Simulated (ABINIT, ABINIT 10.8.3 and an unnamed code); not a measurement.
# Excitons of LiBr (P6_3mc): kernels and approximations

Aim: the absorption spectrum of LiBr (P6_3mc) with electron-hole interaction, and what each part of the kernel does.

Program: ABINIT 10.8.3 and the unnamed code. Level of theory: LDA and many-body steps on it, plane waves. Results are calculated unless marked as measured.

## (1) The structure

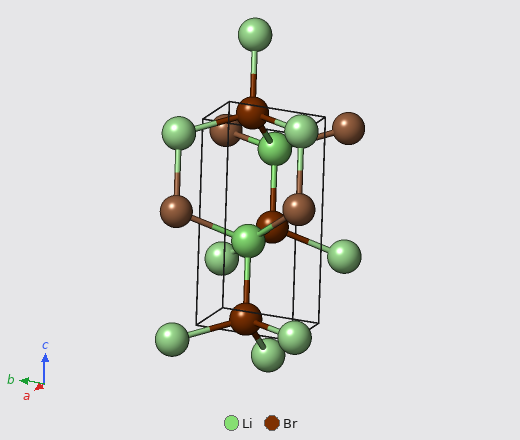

Start, viewed from a free direction; lithium green, bromine brown. Some periodic images of atoms are drawn too.

The cell and positions are those that the Materials Project relaxed with its own functionals (PBE, PBE+U or r2SCAN), kept fixed. This is not the form that LiBr usually takes at ambient conditions.

## (2) Empty states on the mesh, 3×3×2 mesh, 62 bands

This step: ABINIT 10.8.3; DFT, LDA, plane waves, norm-conserving pseudopotentials.

The sums over transitions need many empty states on a uniform mesh; this step solves for them.

File run.abi:

```
acell 3*1.0 Angstrom
rprim 
  4.139870978409 -0.000000000002 0.000000000000
  -2.069935489203 3.585233435693 0.000000000000
  0.000000000000 0.000000000000 6.693291490000
ntypat 2
znucl 3 35
natom 4
typat 1 1 2 2
xred 
  0.666666666667 0.333333333333 0.876875240000
  0.333333333333 0.666666666667 0.376875240000
  0.666666666667 0.333333333333 0.498122760000
  0.333333333333 0.666666666667 0.998122760000
pp_dirpath "pseudos"
pseudos "Li.upf, Br.upf"
ecut 33
ngkpt 3 3 2
nshiftk 1
shiftk 0 0 0
kptopt 1
chksymbreak 0
iscf -2
irdden 1
istwfk *1
nband 62
nbdbuf 4
tolwfr 1e-09
nstep 60
prtvol 0
indata_prefix "in"
outdata_prefix "out"
tmpdata_prefix "tmp"
```

On the command line:

```bash
> OMP_NUM_THREADS=1 mpirun -n 4 abinit run.abi > log
```

Numbers of over 12 decimals in the logs are rounded to 6 here.

Log:

```text
.Version 10.8.3 of ABINIT. v10.8.2 released Aug 2026.

 Symmetries : space group P6_3 m c (#186); Bravais hP (primitive hexag.)
[... echo of the input left out ...]
== DATASET  1 ==================================================================
-   mpi_nproc: 4, omp_nthreads: 1 (-1 if OMP is not activated)

--- !DatasetInfo
iteration_state: {dtset: 1, }
dimensions: {natom: 4, nkpt: 6, mband: 62, nsppol: 1, nspinor: 1, nspden: 1, mpw: 6102, }
cutoff_energies: {ecut:  33.0, pawecutdg:  -1.0, }
[...]
0.96699    0.96699    0.97966    0.98501    0.99281    0.99281    1.05559    1.05559
   1.08132    1.08884    1.14501    1.15175    1.15366    1.15366    1.18253    1.18253
   1.25033    1.25033    1.28244    1.28244    1.30776    1.32530
 prteigrs : prtvol=0 or 1, do not print more k-points.

== END DATASET(S) ==============================================================
================================================================================

 -outvars: echo values of variables after computation  --------
            nband          62
             nkpt           6
          spgroup         186
 [... the other variables as echoed above ...]

 Calculation completed.
```

It took 58 s on 4 MPI ranks of AMD EPYC 7571, shared host; peak memory 0.35 GiB.

This step gave:

* gap: 4.634 eV
* k of the valence top: 0, 0, 0
* k of the conduction bottom: 0, 0, 0
* least direct gap: 4.634 eV
* k points computed: 6
* lowest point of the top converged band, above the valence top: 32.31 eV

On this mesh the gap is 4.634 eV.

The density comes from a self-consistent run that is not shown.

## (3) Screening, 3×3×2 mesh, 58 bands, screening to 98 eV

The RPA dielectric matrix is built and inverted for each q.

This step: RPA screening on LDA, plane waves, norm-conserving pseudopotentials.

Edit run.abi of step 2 so:

```diff
@@ -22,10 +22,11 @@
 chksymbreak 0
-iscf -2
-irdden 1
 istwfk *1
-nband 62
-nbdbuf 4
-tolwfr 1e-09
-nstep 60
-prtvol 0
+occopt 1
+irdwfk 1
+optdriver 3
+nband 58
+ecuteps 3.6
+inclvkb 2
+awtr 1
+symchi 1
 indata_prefix "in"
```

Log:

```text
.Version 10.8.3 of ABINIT. v10.8.2 released Aug 2026.

 Symmetries : space group P6_3 m c (#186); Bravais hP (primitive hexag.)
[... echo of the input left out ...]
== DATASET  1 ==================================================================
-   mpi_nproc: 4, omp_nthreads: 1 (-1 if OMP is not activated)

--- !DatasetInfo
iteration_state: {dtset: 1, }
dimensions: {natom: 4, nkpt: 6, mband: 58, nsppol: 1, nspinor: 1, nspden: 1, mpw: 6102, }
cutoff_energies: {ecut:  33.0, pawecutdg:  -1.0, }
[...]
--------------------------------------------------------------------------------
[... chi0 elements left out ...]
 For q-point:  0.000010 0.000020 0.000030
  dielectric constant =   2.8113
  dielectric constant without local fields =   3.3626

  Average fulfillment of the sum rule on Im[epsilon] for q-point    1 :     62.45  [%]
[... wings left out ...]
  q-point number  2        q = ( 0.333333, 0.000000, 0.000000) [r.l.u.]
--------------------------------------------------------------------------------
[... chi0 elements left out ...]
  Average fulfillment of the sum rule on Im[epsilon] for q-point    2 :     70.27  [%]

 [... 4 further q-points ...]
```

Wall time 31 s (4 MPI ranks); peak memory 0.77 GiB; 2 min of CPU time.

Numbers from this step:

```
ε∞ with local fields, on this mesh, along the program's q direction : 2.811
the same without local fields                                       : 3.363
plasma frequency                                                    : 16.66 eV
plane waves in the screening matrix                                 : 233
```

Local fields lower ε∞ by 16 %. On a Γ-centred mesh this coarse the value itself is usually too large, while a short band sum pulls it down.

## (4) Self-energy, 3×3×2 mesh, 58 bands, screening to 98 eV

The self-energy is evaluated for the states that the input lists, and the levels follow from it, in one-shot runs by the linearised quasiparticle equation.

This step: G0W0 on LDA, plane waves, norm-conserving pseudopotentials.

Edit run.abi of step 3 so:

```diff
@@ -25,8 +25,15 @@
 irdwfk 1
-optdriver 3
+optdriver 4
 nband 58
+gwcalctyp 0
+ecutsigx 33
+symsigma 1
+nkptgw 1
+kptgw 
+  0.0000000000 0.0000000000 0.0000000000
+bdgw 
+  8 12
 ecuteps 3.6
-inclvkb 2
-awtr 1
-symchi 1
+irdscr 1
+ppmodel 1
 indata_prefix "in"
```

Log:

```text
.Version 10.8.3 of ABINIT. v10.8.2 released Aug 2026.

 Symmetries : space group P6_3 m c (#186); Bravais hP (primitive hexag.)
[... echo of the input left out ...]
== DATASET  1 ==================================================================
-   mpi_nproc: 4, omp_nthreads: 1 (-1 if OMP is not activated)

--- !DatasetInfo
iteration_state: {dtset: 1, }
dimensions: {natom: 4, nkpt: 6, mband: 58, nsppol: 1, nspinor: 1, nspden: 1, mpw: 6102, }
cutoff_energies: {ecut:  33.0, pawecutdg:  -1.0, }
[...]
10  -1.047 -12.934 -16.521   2.239   0.816  -0.225 -14.034  -1.100  -2.148
       11   3.587  -7.533  -3.325  -2.720   0.854  -0.171  -6.262   1.270   4.857
       12   5.619  -8.015  -3.455  -2.801   0.849  -0.178  -6.522   1.493   7.112

== END DATASET(S) ==============================================================
================================================================================

 -outvars: echo values of variables after computation  --------
           etotal      0.0000000000E+00
            nband          58
             nkpt           6
          spgroup         186
 [... the other variables as echoed above ...]

 Calculation completed.
```

Run time: 9.6 s. Hardware: 4 MPI ranks; peak memory 0.66 GiB; 37 s of CPU time.

Numbers from this step:

```
G0W0 gap on the points computed              : 7.005 eV
starting gap on the mesh                     : 4.634 eV
k of the valence top                         : 0, 0, 0
k of the conduction bottom                   : 0, 0, 0
least direct G0W0 gap on the computed points : 7.005 eV
```

The gap on the mesh goes from 4.63 eV to 7.01 eV, a correction of +2.37 eV.

The gap opens by 2.371 eV; the next steps shift the empty bands rigidly by 2.371 eV.

## (5) Excitons

Light makes an electron and a hole together. The Bethe-Salpeter equation adds their screened attraction and their exchange, in a window of bands around the gap.

This step: Bethe-Salpeter equation on LDA with a scissors shift, plane waves, norm-conserving pseudopotentials.

Edit run.abi of step 4 so:

```diff
@@ -25,15 +25,17 @@
 irdwfk 1
-optdriver 4
-nband 58
-gwcalctyp 0
-ecutsigx 33
-symsigma 1
-nkptgw 1
-kptgw 
-  0.0000000000 0.0000000000 0.0000000000
-bdgw 
-  8 12
+optdriver 99
+bs_calctype 1
+mbpt_sciss 2.371 eV
+bs_loband 5
+nband 18
+bs_exchange_term 1
+bs_coulomb_term 11
+bs_coupling 0
+bs_algorithm 1
+bs_freq_mesh 0 13 0.1 eV
+zcut 0.15 eV
 ecuteps 3.6
+ecutwfn 16.5
+inclvkb 2
 irdscr 1
-ppmodel 1
 indata_prefix "in"
```

Log:

```text
.Version 10.8.3 of ABINIT. v10.8.2 released Aug 2026.

 Symmetries : space group P6_3 m c (#186); Bravais hP (primitive hexag.)
[... echo of the input left out ...]
== DATASET  1 ==================================================================
-   mpi_nproc: 4, omp_nthreads: 1 (-1 if OMP is not activated)

--- !DatasetInfo
iteration_state: {dtset: 1, }
dimensions: {natom: 4, nkpt: 6, mband: 18, nsppol: 1, nspinor: 1, nspden: 1, mpw: 2178, }
cutoff_energies: {ecut:  16.5, pawecutdg:  -1.0, }
electrons: {nelect:   2.00000000E+01, charge:   0.00000000E+00, occopt:   1.00000000E+00, tsmear:   1.00000000E-02, }

 Exciton: Calculation of dielectric properties by solving the Bethe-Salpeter equation
 in frequency domain and reciprocal space on a transitions basis set.
 Based on a program developed by L. Reining, V. Olevano, F. Sottile,
 S. Albrecht, and G. Onida. Incorporated in ABINIT by M. Giantomassi.

.Using double precision arithmetic ; gwpc =  8

[... cell and pseudopotentials left out ...]
--------------------------------------------------------------------------------

 ==== K-mesh for the wavefunctions ====
 Number of points in the irreducible wedge :     6
[... list of points left out ...]
 Together with 12 symmetry operations and time-reversal symmetry
 yields    18 points in the full Brillouin Zone.

 ==== Q-mesh for the screening function ====
 Number of points in the irreducible wedge :     6
[... list of points left out ...]
 Together with 12 symmetry operations and time-reversal symmetry
 yields    18 points in the full Brillouin Zone.

 vcoul_init : cutoff-mode = AUXILIARY_FUNCTION
 q-points for optical limit:   1
     1)      0.000010    0.000020    0.000030
 setmesh: FFT mesh size selected  =    20x   20x   36
          total number of points  =        14400

 ==== Fundamental parameters for the solution of the Bethe-Salpeter equation: ====
 Algorithm: Direct diagonalization.
 Dimension of the v, W matrices,  npweps  = 233
 Cutoff for the wavefunctions,    npwwfn  = 2165
 Number of k-points in the IBZ,   nkibz   = 6
 Highest empty band included,     nband   = 18
 === Spin UP ===
 Number of resonant transitions          864
 Lowest occupied state                   5
 Highest occupied state                  10
 Lowest unoccupied state                 11
 Highest unoccupied state                18
 Minimum frequency [eV]           Emin    =   0.00
 Maximum frequency [eV]           Emax    =  13.00
 Frequency step [eV]              dE      =   0.10
 Lorentzian broadening [eV]       eta     =   0.15
 RPA L0 with KS energies and KS wavefunctions
 Scissors operator energy [eV] =          2.37
 Local fields effects (v term) included
 Excitonic effects (W term) included
 Full W_GG' included
 W is read from an external SCR file
 Resonant-only calculation (Hermitian case)

 Calculating epsilon_Macro(q-->0,w), along the following directions:
 q = (  1.078292  0.000000  0.000000) [r.l.u.]
 q = (  0.000000  1.078292  0.000000) [r.l.u.]
 q = (  0.000000  0.000000  2.013069) [r.l.u.]
 q = (  1.245105 -0.622552  0.000000) [r.l.u.]
 q = ( -0.000000  1.078292  0.000000) [r.l.u.]
 q = (  0.000000  0.000000  2.013069) [r.l.u.]
 Number of electrons calculated from density =   19.9899; Expected =   20.0000
 average of density, n =  0.029817
 r_s =    2.0005
 omega_plasma =   16.6568 [eV]

. Writing resonant excitonic Hamiltonian on file out_BSR; file size=   0.01 [Gb].
 Direct diagonalization of the resonant excitonic Hamiltonian, Matrix size= 864
. Using LAPACK sequential version.
 Excitonic eigenvalues in eV up to n=   32
   5.84201   5.85943   5.85958   6.18645   6.18659   7.18585   7.18681   7.20645
   7.20739   7.39060   7.50165   7.50302   7.50396   7.51479   7.51650   7.56936
   7.61000   7.65366   7.65443   7.67811   7.67868   7.73022   7.73030   7.77815
   7.77831   7.83566   7.83892   7.86924   7.86943   7.91424   7.93184   7.93193

 First excitonic eigenvalue=    5.84 [eV]
 Last  excitonic eigenvalue=   15.74 [eV]

 GW  direct gap       7.00  0.00 [eV]
 EXC direct gap       5.84  0.00 [eV]
 EXC binding energy   1.16  0.00 [eV]

 Excitonic eigenvalues up to the GW energy gap [eV]
  1 (  5.84  0.00)
  2 (  5.86  0.00)
  3 (  5.86  0.00)
  4 (  6.19  0.00)
  5 (  6.19  0.00)

 Macroscopic dielectric function:
 omega [eV] <KS_RPA_nlf>  <GW_RPA_nlf>  <BSE>
   0.0000   3.0358   0.0000   2.5571   0.0000   2.9554   0.0000
   0.1000   3.0362   0.0011   2.5573   0.0005   2.9558   0.0010
   0.2000   3.0373   0.0022   2.5578   0.0009   2.9567   0.0020
   0.3000   3.0391   0.0034   2.5585   0.0014   2.9584   0.0030
   0.4000   3.0418   0.0045   2.5596   0.0019   2.9607   0.0039
   0.5000   3.0451   0.0057   2.5610   0.0023   2.9636   0.0050
   0.6000   3.0493   0.0068   2.5627   0.0028   2.9673   0.0060
   0.7000   3.0542   0.0080   2.5648   0.0033   2.9716   0.0070
   0.8000   3.0599   0.0092   2.5671   0.0038   2.9766   0.0080
   0.9000   3.0665   0.0105   2.5698   0.0043   2.9823   0.0091

 Writing KS-RPA macroscopic dielectric function without local fields to file: out_RPA_NLF_MDF
 Writing GW-RPA macroscopic dielectric function without local fields to file: out_GW_NLF_MDF
 Writing EXC Macroscopic dielectric function to file: out_EXC_MDF

== END DATASET(S) ==============================================================
================================================================================

 -outvars: echo values of variables after computation  --------
           etotal      0.0000000000E+00
            nband          18
             nkpt           6
          spgroup         186
 [... the other variables as echoed above ...]

 Calculation completed.
```

The job ended after 76 s (4 MPI ranks; peak memory 0.42 GiB).

Numbers from this step:

* direct gap of the transition levels: 7.005 eV
* transitions in the window: 864
* first strong exciton (over a fiftieth of the strongest listed): 5.842 eV
* lowest state: 5.842 eV
* binding of the lowest state below the direct gap: 1.163 eV
* Coulomb term of one mesh cell: 1.198 eV

The binding is 0.97 times the screened Coulomb term of one mesh cell (1.20 eV), so it is not shown settled.

The lowest state lies at 5.842 eV, 1.163 eV under the direct gap.

Lines within 3 meV are set at the lowest of them, and the highest group, which the list may cut short, is left out; lines within 3 meV are set at the lowest of them, and the highest group, which the list may cut short, is left out. Exciton lines, with heights relative to the strongest:

```
position (eV)  lines merged  oscillator strength, relative
        5.842             1                             26
        5.859             2                             62
        6.186             2                            0.0
        7.186             2                            100
        7.207             2                            0.1
        7.391             1                             49
        7.502             3                            1.1
```

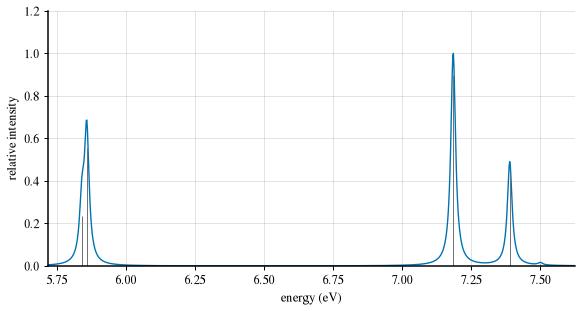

The exciton spectrum, broadened with Lorentzians of width 0.021 eV; bars mark the lines.

The ε₂ has structure finer than the step of the table below, so its rows give means over 1 eV, whole bins alone (the curve runs from 0 to 13 eV). Peaks (eV: height): BSE 5.9: 6.98, 7.2: 10.4, 9.3: 4.46, 10.4: 5.32; no electron-hole interaction 7.0: 2.51, 9.2: 9.18, 11.4: 8.28; Kohn-Sham, no shift 4.7: 2.48, 6.9: 9.21, 9.1: 8.35, 10.6: 4.35.

Mean over the three Cartesian directions of q; broadening 0.15 eV; transition window only. Limits: finite bands, cutoff and mesh; no spin-orbit coupling; coarse k mesh; exciton not shown settled in the k mesh. The ε₂ by photon energy; means over each step:

| photon energy (eV) | BSE | no electron-hole interaction | Kohn-Sham, no shift |
| --- | --- | --- | --- |
| 1 | 0.0103 | 0.00479 | 0.0119 |
| 2 | 0.0235 | 0.0103 | 0.0280 |
| 3 | 0.0455 | 0.0175 | 0.0605 |
| 4 | 0.0974 | 0.0287 | 0.318 |
| 5 | 0.420 | 0.0504 | 1.02 |
| 6 | 3.07 | 0.129 | 1.62 |
| 7 | 4.87 | 1.10 | 6.05 |
| 8 | 3.52 | 0.686 | 3.63 |
| 9 | 3.70 | 5.43 | 5.84 |
| 10 | 4.06 | 4.49 | 2.68 |
| 11 | 2.37 | 4.29 | 2.49 |
| 12 | 1.70 | 4.21 | 1.12 |

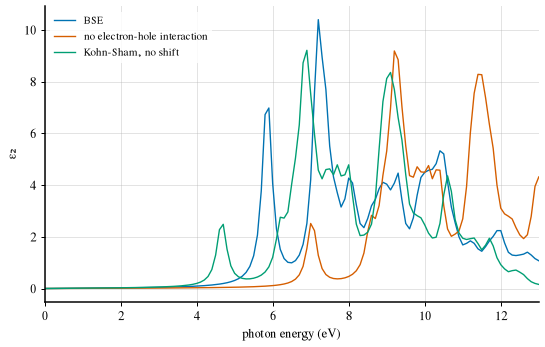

ε₂, plotted against photon energy.

## (6) Triplet (no exchange term)

Edit run.abi of step 5 so:

```diff
@@ -29,4 +29,4 @@
 bs_loband 5
-nband 18
-bs_exchange_term 1
+nband 13
+bs_exchange_term 0
 bs_coulomb_term 11
@@ -34,3 +34,3 @@
 bs_algorithm 1
-bs_freq_mesh 0 13 0.1 eV
+bs_freq_mesh 0 11 0.1 eV
 zcut 0.15 eV
```

Log:

```text
.Version 10.8.3 of ABINIT. v10.8.2 released Aug 2026.

 Symmetries : space group P6_3 m c (#186); Bravais hP (primitive hexag.)
[... echo of the input left out ...]
== DATASET  1 ==================================================================
-   mpi_nproc: 4, omp_nthreads: 1 (-1 if OMP is not activated)

--- !DatasetInfo
iteration_state: {dtset: 1, }
dimensions: {natom: 4, nkpt: 6, mband: 13, nsppol: 1, nspinor: 1, nspden: 1, mpw: 2178, }
cutoff_energies: {ecut:  16.5, pawecutdg:  -1.0, }
electrons: {nelect:   2.00000000E+01, charge:   0.00000000E+00, occopt:   1.00000000E+00, tsmear:   1.00000000E-02, }

 Exciton: Calculation of dielectric properties by solving the Bethe-Salpeter equation
 in frequency domain and reciprocal space on a transitions basis set.
 Based on a program developed by L. Reining, V. Olevano, F. Sottile,
 S. Albrecht, and G. Onida. Incorporated in ABINIT by M. Giantomassi.

.Using double precision arithmetic ; gwpc =  8

[... cell and pseudopotentials left out ...]
--------------------------------------------------------------------------------

 ==== K-mesh for the wavefunctions ====
 Number of points in the irreducible wedge :     6
[... list of points left out ...]
 Together with 12 symmetry operations and time-reversal symmetry
 yields    18 points in the full Brillouin Zone.

 ==== Q-mesh for the screening function ====
 Number of points in the irreducible wedge :     6
[... list of points left out ...]
 Together with 12 symmetry operations and time-reversal symmetry
 yields    18 points in the full Brillouin Zone.

 vcoul_init : cutoff-mode = AUXILIARY_FUNCTION
 q-points for optical limit:   1
     1)      0.000010    0.000020    0.000030
 setmesh: FFT mesh size selected  =    20x   20x   36
[...]
Number of electrons calculated from density =   19.9899; Expected =   20.0000
 average of density, n =  0.029817
 r_s =    2.0005
 omega_plasma =   16.6568 [eV]

. Writing resonant excitonic Hamiltonian on file out_BSR; file size=   0.00 [Gb].
 Direct diagonalization of the resonant excitonic Hamiltonian, Matrix size= 324
. Using LAPACK sequential version.
 Excitonic eigenvalues in eV up to n=   32
   5.80727   5.82031   5.82103   6.13089   6.13172   7.12063   7.12427   7.15298
   7.15732   7.31080   7.31174   7.50969   7.51129   7.52015   7.52196   7.53148
   7.60181   7.62935   7.64228   7.64649   7.64808   7.74500   7.74785   7.75866
   7.76608   7.84733   7.88923   7.89184   7.89547   7.91121   7.91909   7.92356

 First excitonic eigenvalue=    5.81 [eV]
 Last  excitonic eigenvalue=   12.01 [eV]

 GW  direct gap       7.00  0.00 [eV]
 EXC direct gap       5.81  0.00 [eV]
 EXC binding energy   1.20  0.00 [eV]

 Excitonic eigenvalues up to the GW energy gap [eV]
  1 (  5.81  0.00)
  2 (  5.82  0.00)
  3 (  5.82  0.00)
  4 (  6.13  0.00)
  5 (  6.13  0.00)

 Macroscopic dielectric function:
 omega [eV] <KS_RPA_nlf>  <GW_RPA_nlf>  <BSE>
   0.0000   2.3965   0.0000   2.0413   0.0000   2.3576   0.0000
   0.1000   2.3968   0.0009   2.0414   0.0004   2.3579   0.0008
   0.2000   2.3978   0.0018   2.0418   0.0007   2.3587   0.0016
[...]
0.8000   2.4165   0.0076   2.0491   0.0029   2.3754   0.0068
   0.9000   2.4219   0.0086   2.0511   0.0033   2.3802   0.0077

 Writing KS-RPA macroscopic dielectric function without local fields to file: out_RPA_NLF_MDF
 Writing GW-RPA macroscopic dielectric function without local fields to file: out_GW_NLF_MDF
 Writing EXC Macroscopic dielectric function to file: out_EXC_MDF

== END DATASET(S) ==============================================================
================================================================================

 -outvars: echo values of variables after computation  --------
           etotal      0.0000000000E+00
            nband          13
             nkpt           6
          spgroup         186
 [... the other variables as echoed above ...]

 Calculation completed.
```

The job ended after 17 s (4 MPI ranks; peak memory 0.38 GiB; 65 s of CPU time).

The lowest triplet lies at 5.807 eV; without spin-orbit coupling triplets are dark, so no spectrum is read.

(Continued in part 2 of 3.)

[Paths, hosts, dates, memory and timing lines, banners, echoed tables and standing remarks are left out of the program output.]

[Logs are printed without paths, hosts, clocks, repeated set-up lines and the standing remarks that a program may print on its own settings, such as how far it seeks lower states.]

[Runs of the session that timed out or met a known fault of the program may be left out.]

[Hosts, paths, dates, database ids (printed as entryN), source tags and the programs' standing remarks are cut or masked in the printed files.]

[G0W0 gaps are taken among the corrected bands and points alone; a level outside them can change the order at an edge.]

[Where the unnamed code stands beside ABINIT at settings called matched, ABINIT's density can come from a denser mesh and the files from another edition; pairs whose starting gaps differed by over 0.03 eV were left out, so agreement reads better than it is.]
